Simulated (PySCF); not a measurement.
**HF/ma-def2-TZVP run of NH3 (ammonia)**

What is the vertical singlet–triplet gap of NH3 (ammonia) at HF/ma-def2-TZVP? Input form: a Python script.

Program for the calculation: PySCF 2.14.0.

**Experimental background.**

From NIST CCCBDB, for the gas: dipole moment 1.47 D.

The runs below are set against these values where they give the same quantity.

### 1 The structure to begin with

NH3: 4 atoms, total charge 0, spin state singlet. SMILES: `N`. The shape is that of a PBE0-D4/def2-TZVP optimisation.

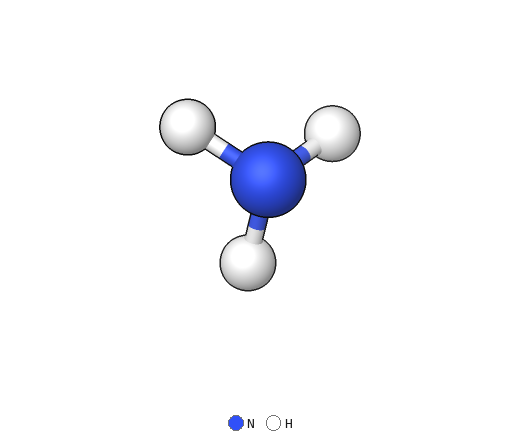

The structure, seen from a chosen angle (nitrogen blue, hydrogen white).

### 2 A single-point energy at HF/ma-def2-TZVP

input.xyz reads:

```xyz
4

N     -0.069910     0.249470     0.110930
H      0.490470    -0.301820     0.749180
H     -0.887480    -0.301940    -0.118910
H      0.466920     0.354280    -0.741200
```

input.py reads:

```python
# N
from pyscf import gto, scf

system = gto.M(
    atom='input.xyz',
    verbose=3,
    max_memory=1860,
    basis='ma-def2-tzvp',
)

mf = scf.RHF(system)
mf.conv_tol = 1e-10
mf.kernel()
if not mf.converged:
    mf = mf.newton().run(mf.mo_coeff, mf.mo_occ)

e_tot = mf.e_tot
print('Final energy', e_tot)
```

On the command line:

```console
OMP_NUM_THREADS=1 python input.py
```

Output:

```text
converged SCF energy = -56.2189592795912
Final energy -56.2189592795912
```

Wall time 0.56 s (1 thread of Arm Neoverse V2, shared host); peak memory 0.11 GiB.

### 3 The triplet

calc.py reads:

```python
from pyscf import gto, scf

mol = gto.Mole()
mol.atom = '''
N       -0.069910       0.249470       0.110930
H        0.490470      -0.301820       0.749180
H       -0.887480      -0.301940      -0.118910
H        0.466920       0.354280      -0.741200
'''
mol.spin = 2
mol.max_memory = 1860
mol.verbose = 3
mol.basis = 'ma-def2-tzvp'
mol.build()

mf = scf.UHF(mol)
mf.conv_tol = 1e-10
mf.kernel()
if not mf.converged:
    mf = mf.newton().run(mf.mo_coeff, mf.mo_occ)

e_final = mf.e_tot
print('E = %.10f Eh' % e_final)
```

On the command line:

```console
OMP_NUM_THREADS=1 python calc.py
```

Output:

```text
WARN: HOMO 0.0455348803412505 >= LUMO -0.326614853206927

WARN: HOMO -0.16361827226401 >= LUMO -0.172117739742887

converged SCF energy = -56.0240263891726  <S^2> = 2.0069126  2S+1 = 3.0046048
E = -56.0240263892 Eh
```

Wall time 0.64 s (1 thread of Arm Neoverse V2, shared host); peak memory 0.11 GiB.

### 4 Outcome

At HF/ma-def2-TZVP:

| quantity | value |
| --- | --- |
| singlet: total energy | -56.21896 Eh |
| singlet: dipole moment | 1.73 D |
| singlet: HOMO energy | -11.64 eV |
| singlet: LUMO energy | 1.81 eV |
| singlet: HOMO–LUMO gap | 13.46 eV |
| triplet: total energy | -56.02403 Eh |
| triplet: dipole moment | 1.74 D |
| triplet: HOMO energy (highest over α and β) | -4.11 eV |
| triplet: LUMO energy (lowest over α and β) | -1.42 eV |
| triplet: ⟨S²⟩ | 2.007 |
| vertical energy of the triplet above the singlet | 5.304 eV |

In words: At this shape the triplet lies 5.30 eV (512 kJ/mol) above the singlet. Mulliken charges (singlet) run from -0.73 on N1 to +0.24 on H2; they depend strongly on the basis. At HF/ma-def2-TZVP: Experiment gives 1.47 D for the dipole moment (NIST CCCBDB), so the computed value is 0.26 D (18 %) too high. Mulliken charges (triplet) run from -1.19 on N1 to +0.40 on H2.
